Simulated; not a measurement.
**CH7F2NSi2: single points with varied inputs**

Aim: run CH7F2NSi2 under a spread of inputs, and see what each costs and gives.

Program: an electronic-structure code, Gaussian basis. Level of theory: the settings change from run to run. These are calculated values, not measurements.

### Step 1. The relaxed structure

The structure was relaxed beforehand with PBE0-D4 in a triple-zeta def2 set.

SMILES `C[SiH](F)N[SiH2]F`, 13 atoms, charge 0, spin multiplicity 1.

Atoms are counted from 1 here; the program's logs count them from 0.

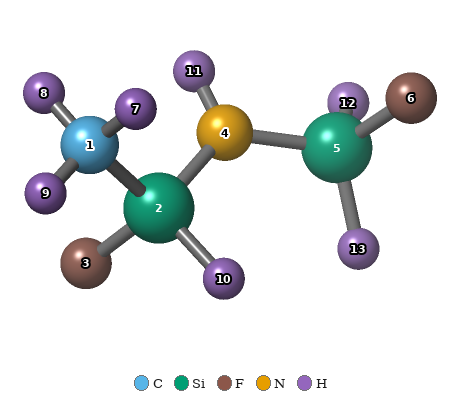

The geometry (carbon blue, silicon teal, fluorine brown, nitrogen amber, hydrogen purple); atoms are numbered from 1 in the order of the file.

### Step 2. wB97M-V/pcseg-2

Options: coordinates scaled by 1.05, a grid of angular degree 47, relativity set to scalar.

Input file in.yaml:

```yaml
crystal:
  periodic: [false, false, false]
  atoms:
    - {symbol: C, position_ang: [-0.571485, -1.842651, 1.349667]}
    - {symbol: Si, position_ang: [0.634831, -0.732948, 0.307153]}
    - {symbol: F, position_ang: [1.608567, -1.771049, -0.592170]}
    - {symbol: N, position_ang: [-0.266581, 0.383460, -0.787193]}
    - {symbol: Si, position_ang: [0.105773, 2.098059, -1.166897]}
    - {symbol: F, position_ang: [-0.789228, 3.154211, -0.213539]}
    - {symbol: H, position_ang: [-1.225837, -1.196278, 2.034912]}
    - {symbol: H, position_ang: [-1.262152, -2.452907, 0.664767]}
    - {symbol: H, position_ang: [0.016148, -2.581559, 2.000912]}
    - {symbol: H, position_ang: [1.589489, 0.145827, 1.163377]}
    - {symbol: H, position_ang: [-1.132458, -0.016640, -1.254374]}
    - {symbol: H, position_ang: [-0.288574, 2.415106, -2.636081]}
    - {symbol: H, position_ang: [1.602824, 2.360932, -0.854891]}
basis:
  gaussian: {orbitals: pcseg-2, final_grid: {core_spheres: 20, valence_spheres: 16, degree: 47}}
hamiltonian: {xc: {name: wB97M-V}, pseudopotentials: {relativity: scalar}}
output: {forces: true}
```

Started as:

```
> dft run in.yaml --threads 2 --pin off --events-out ev --progress --plain --max-ram 32768MiB --backend cuda --devices 0, --max-vram 18GiB
```

Log, cut to the lines that bear on the results:

```text
Functional definition: wB97M-V
  name "wB97M-V"
  cite "Mardirossian & Head-Gordon, J. Chem. Phys. 144, 214110 (2016) doi:10.1063/1.4952647"
  cite "Becke, J. Chem. Phys. 107, 8554 (1997) doi:10.1063/1.475007"
  cite "Vydrov & Van Voorhis, J. Chem. Phys. 133, 244103 (2010) doi:10.1063/1.3521275"
  # Of w^i u^j: cxij and so on, Table III.
[...]
  gx(w, u) = 1 - cx + cx01*u + cx10*w
  gss(w, u) = css00 + css04*u^4 + css10*w + css20*w^2 + css43*w^4*u^3
  gos(w, u) = cos00 + cos10*w + (cos20 + cos21*u)*w^2 + (cos60 + cos61*u)*w^6
[...]
      + integral(e_c_pw_mod_opposite_spin*gos(b97_w_opposite, b97_u_opposite)) + vv10(b, c)
1502 factors; their error is unknown
360 factors; integrals over basis functions are off by at most 8.2e-6 eV
[...]
mean field -23870.96991584 eV, -877.2419640825 hartree, gradient 4.7e-5 eV, S^2 0.000000; 0 other end points of the search recorded, 0 dependent functions left out
[...]
reference -23870.96998732 eV, -877.2419667094 hartree; 33, 33 occupied and 253, 253 virtual orbitals, 1502 factors
Total energy: -23870.96998732 eV, -877.2419667094 hartree
Relativity: scalar
Atom 0 at    -0.571485    -1.842651     1.349667 Å, force    -0.120775    -0.154127     0.040463 eV/Å
Atom 1 at     0.634831    -0.732948     0.307153 Å, force    -0.001119    -0.122327    -0.659889 eV/Å
Atom 2 at     1.608567    -1.771049    -0.592170 Å, force    -1.305596     1.367816     1.167746 eV/Å
Atom 3 at    -0.266581     0.383460    -0.787193 Å, force    -0.118223    -0.011201    -0.037223 eV/Å
Atom 4 at     0.105773     2.098059    -1.166897 Å, force    -0.527617    -0.177178     0.545860 eV/Å
Atom 5 at    -0.789228     3.154211    -0.213539 Å, force     1.179035    -1.428251    -1.243343 eV/Å
Atom 6 at    -1.225837    -1.196278     2.034912 Å, force     0.988670    -0.906818    -1.031686 eV/Å
Atom 7 at    -1.262152    -2.452907     0.664767 Å, force     1.028998     0.911191     0.983054 eV/Å
Atom 8 at     0.016148    -2.581559     2.000912 Å, force    -0.827722     1.107257    -0.978934 eV/Å
Atom 9 at     1.589489     0.145827     1.163377 Å, force    -0.847908    -0.800370    -0.814787 eV/Å
Atom 10 at    -1.132458    -0.016640    -1.254374 Å, force     1.629710     0.758791     0.881761 eV/Å
Atom 11 at    -0.288574     2.415106    -2.636081 Å, force     0.319285    -0.295120     1.379936 eV/Å
Atom 12 at     1.602824     2.360932    -0.854891 Å, force    -1.396737    -0.249665    -0.232958 eV/Å
Dipole moment:    -0.237897    -0.198239     0.020334 e Å
```

It took 4.8 s on 1 × H100 (card shared with other runs) with 2 threads of AMD EPYC 7R13, shared host; peak host memory 0.92 GiB.

Largest force 2.231 eV/Å, dipole 1.49 D.

### Step 3. SPW92/def2-SVPD

Input file in.yaml:

```yaml
crystal:
  periodic: [false, false, false]
  atoms:
    - {symbol: C, position_ang: [-0.544271, -1.754905, 1.285397]}
    - {symbol: Si, position_ang: [0.604601, -0.698045, 0.292527]}
    - {symbol: F, position_ang: [1.531969, -1.686713, -0.563971]}
    - {symbol: N, position_ang: [-0.253887, 0.365200, -0.749707]}
    - {symbol: Si, position_ang: [0.100736, 1.998151, -1.111330]}
    - {symbol: F, position_ang: [-0.751646, 3.004011, -0.203371]}
    - {symbol: H, position_ang: [-1.167464, -1.139312, 1.938012]}
    - {symbol: H, position_ang: [-1.202050, -2.336102, 0.633111]}
    - {symbol: H, position_ang: [0.015379, -2.458628, 1.905631]}
    - {symbol: H, position_ang: [1.513799, 0.138883, 1.107978]}
    - {symbol: H, position_ang: [-1.078531, -0.015848, -1.194642]}
    - {symbol: H, position_ang: [-0.274832, 2.300101, -2.510553]}
    - {symbol: H, position_ang: [1.526499, 2.248507, -0.814182]}
basis:
  gaussian: {orbitals: def2-SVPD}
hamiltonian: {xc: {name: SPW92}}
output: {forces: true}
```

Started as:

```
> dft run in.yaml --threads 2 --pin off --events-out ev --progress --plain --max-ram 32768MiB --backend cpu
```

Log, cut to the lines that bear on the results:

```text
Functional definition: SPW92
  name "SPW92"
  cite "Dirac, Proc. Camb. Phil. Soc. 26, 376 (1930) doi:10.1017/S0305004100016108"
  cite "Slater, Phys. Rev. 81, 385 (1951) doi:10.1103/PhysRev.81.385"
  cite "Perdew & Wang, Phys. Rev. B 45, 13244 (1992) doi:10.1103/PhysRevB.45.13244"
[...]
1618 factors; their error is unknown
[...]
mean field -23703.89324509 eV, -871.1020096811 hartree, gradient 1.2e-5 eV, S^2 0.000000; 0 other end points of the search recorded, 0 dependent functions left out
[...]
reference -23703.89329914 eV, -871.1020116676 hartree; 33, 33 occupied and 157, 157 virtual orbitals, 1618 factors
Total energy: -23703.89329914 eV, -871.1020116676 hartree
Atom 0 at    -0.544271    -1.754905     1.285397 Å, force     0.365099     0.307772    -0.353145 eV/Å
Atom 1 at     0.604601    -0.698045     0.292527 Å, force    -0.774722     0.394364     0.846406 eV/Å
[...]
Atom 3 at    -0.253887     0.365200    -0.749707 Å, force     0.217212     0.060619     0.130140 eV/Å
Atom 4 at     0.100736     1.998151    -1.111330 Å, force     0.640839    -0.571228    -0.641272 eV/Å
Atom 5 at    -0.751646     3.004011    -0.203371 Å, force    -0.718838     0.838344     0.762989 eV/Å
Atom 6 at    -1.167464    -1.139312     1.938012 Å, force    -0.306581     0.336785     0.325627 eV/Å
Atom 7 at    -1.202050    -2.336102     0.633111 Å, force    -0.328827    -0.288359    -0.340124 eV/Å
Atom 8 at     0.015379    -2.458628     1.905631 Å, force     0.300775    -0.349116     0.306774 eV/Å
Atom 9 at     1.513799     0.138883     1.107978 Å, force     0.226094     0.207969     0.156032 eV/Å
Atom 10 at    -1.078531    -0.015848    -1.194642 Å, force    -0.568778    -0.261607    -0.310895 eV/Å
Atom 11 at    -0.274832     2.300101    -2.510553 Å, force    -0.123265     0.070604    -0.304968 eV/Å
Atom 12 at     1.526499     2.248507    -0.814182 Å, force     0.335754     0.044299     0.115458 eV/Å
Dipole moment:    -0.265449    -0.221716     0.027156 e Å
```

It took 2.5 s on 2 threads of AMD EPYC 7R13, shared host; peak memory 0.6 GiB.

Largest force 1.342 eV/Å, dipole 1.67 D.

### Step 4. wPBEh/def2-SVPD

Options: a grid of angular degree 47.

Changes to in.yaml since step 3:

```diff
@@ -17,4 +17,4 @@
 basis:
-  gaussian: {orbitals: def2-SVPD}
-hamiltonian: {xc: {name: SPW92}}
+  gaussian: {orbitals: def2-SVPD, final_grid: {core_spheres: 20, valence_spheres: 16, degree: 47}}
+hamiltonian: {xc: {name: wPBEh}}
 output: {forces: true}
```

Launched as before.

Log, cut to the lines that bear on the results:

```text
Functional definition: wPBEh
  name "wPBEh"
  cite "Heyd, Scuseria & Ernzerhof, J. Chem. Phys. 118, 8207 (2003) doi:10.1063/1.1564060"
  cite "Krukau, Vydrov, Izmaylov & Scuseria, J. Chem. Phys. 125, 224106 (2006) doi:10.1063/1.2404663"
  cite "Heyd & Scuseria, J. Chem. Phys. 120, 7274 (2004) doi:10.1063/1.1668634"
  cite "Ernzerhof & Perdew, J. Chem. Phys. 109, 3313 (1998) doi:10.1063/1.476928"
  cite "Perdew, Burke & Ernzerhof, Phys. Rev. Lett. 77, 3865 (1996) doi:10.1103/PhysRevLett.77.3865"
  parent pbe
[...]
1652 factors; their error is unknown
216 factors; integrals over basis functions are off by at most 4.0e-7 eV
[...]
mean field -23811.42940496 eV, -875.0538906659 hartree, gradient 4.5e-5 eV, S^2 0.000000; 0 other end points of the search recorded, 0 dependent functions left out
[...]
Atom 3 at    -0.253887     0.365200    -0.749707 Å, force    -0.211690    -0.121406    -0.111171 eV/Å
Atom 4 at     0.100736     1.998151    -1.111330 Å, force     0.780636    -0.432084    -0.847723 eV/Å
Atom 5 at    -0.751646     3.004011    -0.203371 Å, force    -0.735902     0.880034     0.785328 eV/Å
Atom 6 at    -1.167464    -1.139312     1.938012 Å, force    -0.141089     0.139967     0.149065 eV/Å
Atom 7 at    -1.202050    -2.336102     0.633111 Å, force    -0.150155    -0.130763    -0.139237 eV/Å
Atom 8 at     0.015379    -2.458628     1.905631 Å, force     0.121562    -0.158700     0.142070 eV/Å
Atom 9 at     1.513799     0.138883     1.107978 Å, force     0.093169     0.056619     0.063408 eV/Å
Atom 10 at    -1.078531    -0.015848    -1.194642 Å, force    -0.160781    -0.069755    -0.094612 eV/Å
Atom 11 at    -0.274832     2.300101    -2.510553 Å, force    -0.043747     0.039096    -0.107463 eV/Å
Atom 12 at     1.526499     2.248507    -0.814182 Å, force     0.117701     0.037474     0.037598 eV/Å
Dipole moment:    -0.259914    -0.213600     0.021640 e Å
```

It took 11 s on 2 threads of AMD EPYC 7R13, shared host; peak memory 0.69 GiB.

Largest force 1.390 eV/Å, dipole 1.62 D.

### Step 5. BHLYP/def2-TZVP

Options: a point charge of -1.00 e beside it.

Changes to in.yaml since step 4:

```diff
@@ -17,4 +17,4 @@
 basis:
-  gaussian: {orbitals: def2-SVPD, final_grid: {core_spheres: 20, valence_spheres: 16, degree: 47}}
-hamiltonian: {xc: {name: wPBEh}}
+  gaussian: {orbitals: def2-TZVP, point_charges: [{charge: -1.00, position_ang: [5.664, 0.602, -0.412]}]}
+hamiltonian: {xc: {name: BHLYP}}
 output: {forces: true}
```

Launched as before.

Log, cut to the lines that bear on the results:

```text
Functional definition: BHLYP
  name "BHLYP"
  cite "Becke, J. Chem. Phys. 98, 1372 (1993) doi:10.1063/1.464304"
  cite "Becke, Phys. Rev. A 38, 3098 (1988) doi:10.1103/PhysRevA.38.3098"
  cite "Lee, Yang & Parr, Phys. Rev. B 37, 785 (1988) doi:10.1103/PhysRevB.37.785"
[...]
1604 factors; their error is unknown
[...]
mean field -23836.64197680 eV, -875.9804355910 hartree, gradient 3.1e-5 eV, S^2 0.000000; 0 other end points of the search recorded, 0 dependent functions left out
[...]
reference -23836.64218161 eV, -875.9804431179 hartree; 33, 33 occupied and 207, 207 virtual orbitals, 1604 factors
Total energy: -23836.64218161 eV, -875.9804431179 hartree
Atom 0 at    -0.544271    -1.754905     1.285397 Å, force    -0.223231    -0.194080     0.094951 eV/Å
Atom 1 at     0.604601    -0.698045     0.292527 Å, force     1.005372     0.136293    -0.253478 eV/Å
[...]
Atom 3 at    -0.253887     0.365200    -0.749707 Å, force    -0.437870    -0.037851    -0.108127 eV/Å
Atom 4 at     0.100736     1.998151    -1.111330 Å, force     0.519877    -0.063185     0.076986 eV/Å
Atom 5 at    -0.751646     3.004011    -0.203371 Å, force    -0.010350    -0.135435    -0.168700 eV/Å
Atom 6 at    -1.167464    -1.139312     1.938012 Å, force     0.143474    -0.151059    -0.147776 eV/Å
Atom 7 at    -1.202050    -2.336102     0.633111 Å, force     0.132228     0.118426     0.171159 eV/Å
Atom 8 at     0.015379    -2.458628     1.905631 Å, force    -0.124683     0.183669    -0.158752 eV/Å
Atom 9 at     1.513799     0.138883     1.107978 Å, force    -0.298443    -0.225267    -0.121218 eV/Å
Atom 10 at    -1.078531    -0.015848    -1.194642 Å, force     0.326037     0.138687     0.147974 eV/Å
Atom 11 at    -0.274832     2.300101    -2.510553 Å, force    -0.041942    -0.031457     0.234008 eV/Å
Atom 12 at     1.526499     2.248507    -0.814182 Å, force    -0.370969    -0.003545    -0.090704 eV/Å
Dipole moment:    -0.010464    -0.181372     0.007318 e Å
```

It took 8.5 s on 2 threads of AMD EPYC 7R13, shared host; peak memory 0.76 GiB.

Largest force 1.046 eV/Å, dipole 0.87 D.

### Step 6. B3LYP5/aug-cc-pVDZ

This run has relativity set to none.

Changes to in.yaml since step 5:

```diff
@@ -17,4 +17,4 @@
 basis:
-  gaussian: {orbitals: def2-TZVP, point_charges: [{charge: -1.00, position_ang: [5.664, 0.602, -0.412]}]}
-hamiltonian: {xc: {name: BHLYP}}
+  gaussian: {orbitals: aug-cc-pVDZ}
+hamiltonian: {xc: {name: B3LYP5}, pseudopotentials: {relativity: none}}
 output: {forces: true}
```

Launched as before.

Log, cut to the lines that bear on the results:

```text
Functional definition: B3LYP5
  name "B3LYP5"
  cite "Stephens, Devlin, Chabalowski & Frisch, J. Phys. Chem. 98, 11623 (1994) doi:10.1021/j100096a001"
  cite "Becke, Phys. Rev. A 38, 3098 (1988) doi:10.1103/PhysRevA.38.3098"
  cite "Lee, Yang & Parr, Phys. Rev. B 37, 785 (1988) doi:10.1103/PhysRevB.37.785"
  cite "Vosko, Wilk & Nusair, Can. J. Phys. 58, 1200 (1980) doi:10.1139/p80-159"
[...]
2029 factors; integrals over basis functions are off by at most 7.1e-4 eV
[...]
mean field -23830.28147712 eV, -875.7466915393 hartree, gradient 2.3e-5 eV, S^2 0.000000; 0 other end points of the search recorded, 0 dependent functions left out
[...]
reference -23830.28189827 eV, -875.7467070162 hartree; 33, 33 occupied and 176, 176 virtual orbitals, 2029 factors
Total energy: -23830.28189827 eV, -875.7467070162 hartree
[...]
Atom 3 at    -0.253887     0.365200    -0.749707 Å, force    -0.424858    -0.238572    -0.237470 eV/Å
Atom 4 at     0.100736     1.998151    -1.111330 Å, force     1.054841    -0.255445    -1.178460 eV/Å
Atom 5 at    -0.751646     3.004011    -0.203371 Å, force    -0.966425     1.133665     1.035795 eV/Å
Atom 6 at    -1.167464    -1.139312     1.938012 Å, force    -0.137591     0.118059     0.142076 eV/Å
Atom 7 at    -1.202050    -2.336102     0.633111 Å, force    -0.144998    -0.127250    -0.128711 eV/Å
Atom 8 at     0.015379    -2.458628     1.905631 Å, force     0.106421    -0.157759     0.137184 eV/Å
Atom 9 at     1.513799     0.138883     1.107978 Å, force     0.103332     0.076396     0.082971 eV/Å
Atom 10 at    -1.078531    -0.015848    -1.194642 Å, force    -0.191564    -0.084999    -0.111162 eV/Å
Atom 11 at    -0.274832     2.300101    -2.510553 Å, force    -0.039152     0.039488    -0.141444 eV/Å
Atom 12 at     1.526499     2.248507    -0.814182 Å, force     0.141928     0.037080     0.029198 eV/Å
Dipole moment:    -0.251048    -0.209829     0.021074 e Å
```

Wall time 11 s (2 threads of AMD EPYC 7R13, shared host); peak memory 0.76 GiB.

Largest force 1.814 eV/Å, dipole 1.57 D.

### Step 7. B2PLYP/def2-TZVPP

This run has multiplicity 3, a grid of angular degree 11.

Changes to in.yaml since step 6:

```diff
@@ -17,4 +17,5 @@
 basis:
-  gaussian: {orbitals: aug-cc-pVDZ}
-hamiltonian: {xc: {name: B3LYP5}, pseudopotentials: {relativity: none}}
+  gaussian: {orbitals: def2-TZVPP, final_grid: {core_spheres: 5, valence_spheres: 4, degree: 11}}
+magnetization: {spin_polarized: true, initial_magnetization: 2}
+hamiltonian: {xc: {name: B2PLYP}}
 output: {forces: true}
```

Started as:

```
> dft run in.yaml --threads 2 --pin off --events-out ev --progress --plain --max-ram 32768MiB --backend cuda --devices 0, --max-vram 18GiB
```

Log, cut to the lines that bear on the results:

```text
Functional definition: B2PLYP
  name "B2PLYP"
  cite "Grimme, J. Chem. Phys. 124, 034108 (2006) doi:10.1063/1.2148954"
  cite "Becke, Phys. Rev. A 38, 3098 (1988) doi:10.1103/PhysRevA.38.3098"
  cite "Lee, Yang & Parr, Phys. Rev. B 37, 785 (1988) doi:10.1103/PhysRevB.37.785"
[...]
1808 factors; integrals over basis functions are off by at most 9.9e-4 eV
[...]
mean field -23811.57681449 eV, -875.0593078659 hartree, gradient 6.8e-6 eV, S^2 2.005343; 6 other end points of the search recorded, 0 dependent functions left out
14 core orbitals not correlated: weight in the atoms' cores, before any rotation towards them, 1.000 or more for the frozen orbitals, at most 0.000 for the correlated occupied ones
reference -23811.57701770 eV, -875.0593153340 hartree; 20, 18 occupied and 272, 274 virtual orbitals, 1808 factors
second order -35.79297447 eV of doubles, -0.00000000 eV of singles
[...]
Atom 3 at    -0.253887     0.365200    -0.749707 Å, force     0.763990    -0.087942     0.536909 eV/Å
Atom 4 at     0.100736     1.998151    -1.111330 Å, force     0.996877     3.996745    -0.946545 eV/Å
Atom 5 at    -0.751646     3.004011    -0.203371 Å, force    -0.131000    -0.268539     0.221345 eV/Å
Atom 6 at    -1.167464    -1.139312     1.938012 Å, force    -0.045051    -0.092416     0.010790 eV/Å
Atom 7 at    -1.202050    -2.336102     0.633111 Å, force     0.051611     0.171249     0.151846 eV/Å
Atom 8 at     0.015379    -2.458628     1.905631 Å, force     0.159804     0.114030     0.026150 eV/Å
Atom 9 at     1.513799     0.138883     1.107978 Å, force    -0.200952    -0.246718    -0.001571 eV/Å
Atom 10 at    -1.078531    -0.015848    -1.194642 Å, force    -3.143597    -1.365008    -1.853502 eV/Å
Atom 11 at    -0.274832     2.300101    -2.510553 Å, force     0.112248    -0.425828     0.174564 eV/Å
Atom 12 at     1.526499     2.248507    -0.814182 Å, force    -0.200477    -0.162500    -0.177317 eV/Å
Dipole moment:     0.225390    -0.187253     0.337501 e Å
```

It took 26 s on 1 × H100 (card shared with other runs) with 2 threads of AMD EPYC 7R13, shared host; peak host memory 1.8 GiB.

Largest force 4.227 eV/Å, dipole 2.15 D, ⟨S²⟩ 2.005.

### Step 8. B97M-V/ANO-RCC-VTZP

Set apart from the defaults: the search for lower states set to full.

Changes to in.yaml since step 7:

```diff
@@ -17,5 +17,5 @@
 basis:
-  gaussian: {orbitals: def2-TZVPP, final_grid: {core_spheres: 5, valence_spheres: 4, degree: 11}}
-magnetization: {spin_polarized: true, initial_magnetization: 2}
-hamiltonian: {xc: {name: B2PLYP}}
+  gaussian: {orbitals: ANO-RCC-VTZP}
+hamiltonian: {xc: {name: B97M-V}}
+scf: {lower_state_search: full}
 output: {forces: true}
```

Launched as before.

Log, cut to the lines that bear on the results:

```text
Functional definition: B97M-V
  name "B97M-V"
  cite "Mardirossian & Head-Gordon, J. Chem. Phys. 142, 074111 (2015) doi:10.1063/1.4907719"
  cite "Becke, J. Chem. Phys. 107, 8554 (1997) doi:10.1063/1.475007"
  cite "Vydrov & Van Voorhis, J. Chem. Phys. 133, 244103 (2010) doi:10.1063/1.3521275"
  # Of w^i u^j: cxij and so on, Table III.
[...]
  gx(w, u) = cx00 + cx01*u + cx02*u^2 + (cx10 + cx11*u)*w
  gss(w, u) = css00 + css02*u^2 + css10*w + (css32*w^3 + css42*w^4)*u^2
  gos(w, u) = cos00 + cos01*u + cos03*u^3 + cos10*w + cos32*w^3*u^2
[...]
      + integral(e_c_pw_mod_opposite_spin*gos(b97_w_opposite, b97_u_opposite)) + vv10(b, c)
1973 factors; their error is unknown
[...]
mean field -23873.01607971 eV, -877.3171592178 hartree, gradient 1.7e-5 eV, S^2 0.000000; 0 other end points of the search recorded, 0 dependent functions left out
[...]
Atom 3 at    -0.253887     0.365200    -0.749707 Å, force    -0.049669     0.003440    -0.031293 eV/Å
Atom 4 at     0.100736     1.998151    -1.111330 Å, force     0.022263    -0.042845    -0.080184 eV/Å
Atom 5 at    -0.751646     3.004011    -0.203371 Å, force     0.014326    -0.021546    -0.010228 eV/Å
Atom 6 at    -1.167464    -1.139312     1.938012 Å, force     0.107874    -0.138720    -0.114033 eV/Å
Atom 7 at    -1.202050    -2.336102     0.633111 Å, force     0.113912     0.103942     0.127878 eV/Å
Atom 8 at     0.015379    -2.458628     1.905631 Å, force    -0.128743     0.126062    -0.112048 eV/Å
Atom 9 at     1.513799     0.138883     1.107978 Å, force    -0.061234    -0.044392    -0.063201 eV/Å
Atom 10 at    -1.078531    -0.015848    -1.194642 Å, force     0.164775     0.078262     0.086353 eV/Å
Atom 11 at    -0.274832     2.300101    -2.510553 Å, force     0.031251    -0.009492     0.098937 eV/Å
Atom 12 at     1.526499     2.248507    -0.814182 Å, force    -0.111547    -0.020817    -0.024685 eV/Å
Dipole moment:    -0.298385    -0.250376     0.033671 e Å
```

Run time: 11 s. Hardware: 1 × H100 (card shared with other runs) with 2 threads of AMD EPYC 7R13, shared host; peak host memory 1.1 GiB.

Largest force 0.212 eV/Å, dipole 1.88 D.

[end of part 1 of 2]
